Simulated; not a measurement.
# BN: what the fields show

```xyz
4
Lattice="1.2922 2.2381 0.0000 0.0000 0.0000 -4.1261 -2.5844 0.0000 0.0000" Properties=species:S:1:pos:R:3 pbc="T T T"
B    -1.3158    0.7460   -0.0008
B     0.0236    1.4921   -2.0638
N    -1.2669    0.7460   -1.5465
N    -0.0253    1.4921   -3.6096
```

Space group P2₁; a structure from a database of computed crystals, not necessarily the ambient phase; changed on purpose from its base cell (mode 4 frozen in at -0.025 Å, strain +e along z and -e/2 along x and y -0.0233).

Level of theory: DFT PBE, scalar-relativistic, plane waves, PAW.

In a PAW calculation such maps are meaningful between the atoms, not at the nuclei.

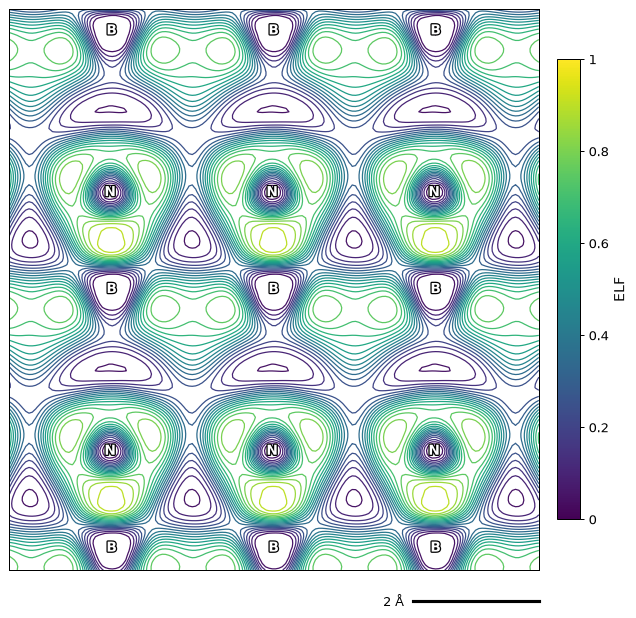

Figure 1. Electron localisation function on the (001) plane of the conventional cell.

> Describe what can be read from this map.

Atoms in the plane: B and N.
Atoms just off the plane (B, 0.8 Å away and N, 0.7 Å away) can leave unmarked features too.
B–N (1.55 Å): the ELF peaks at about 0.95 between the atoms: a shared but strongly polarised pair.

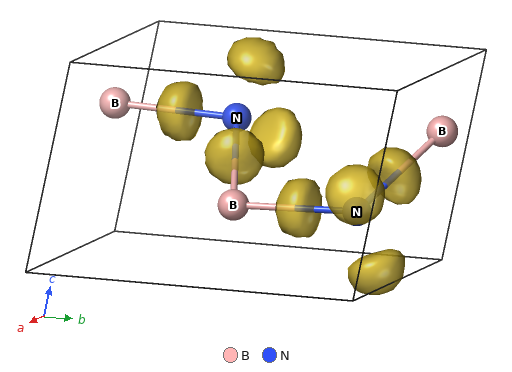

Figure 2. Isosurface of the ELF at 0.85 (yellow), seen slightly off an axis. Only the valence region is drawn (cores and ρ < 0.01 e/Å³ removed). Sticks mark near contacts.

> Describe the localisation domains.

The ELF exceeds this value in eight regions between bonded B–N atoms (shared pairs), counted in one cell of 4 atoms. Regions shared between cells count once.

> Does the calculation make it a metal, or give it a gap?

It is gapped, with a Kohn–Sham gap of 5.3 eV on the k-point mesh, an upper bound to the gap of this method.

Run time: the PBE single point behind this (4 atoms in its input) needed 13 s on one thread of Intel Xeon Platinum 8259CL (Skylake/Cascade Lake), with a peak memory of 0.46 GiB. The command was `dft run input.yaml --threads 1 --pin off --max-ram 2048MiB --backend cpu --events-out ev --progress --plain --runs-dir out`. The host was shared with other jobs. The program was a development build.
